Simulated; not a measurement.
# Band structure of BiBrO

BiBrO in the tetragonal space group P4/nmm, with a = 3.916 Å and c = 8.077 Å. The bands below were calculated with the PBE functional (a plane-wave cutoff of 420 eV and 6 × 6 × 4 k-points). Dots are the computed points. Zero is the top of the valence band.

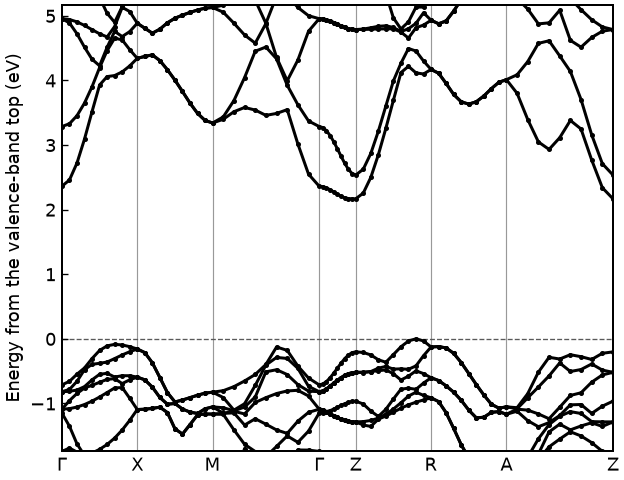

**Where on the path does the valence band peak?** Between R and Z (about 20 % of the way from R).

**Where does the lowest empty state lie?** At Z.

**Is the gap on this path direct, and how large is it?** Indirect, 2.17 eV; the smallest vertical gap is 2.37 eV.

PBE as a rule gives too small a gap, so the measured one is probably larger. No spin–orbit coupling is included, which for Bi changes the bands noticeably.

Run time: 6.2 s on 1 × NVIDIA H100 80GB HBM3 (shared by up to 3 runs) with 3 threads of AMD EPYC 7R13 (Zen 3), shared host (SCF and bands, PBE, BiBrO, 6 atoms, k-mesh 6×6×4, cutoff 420 eV).
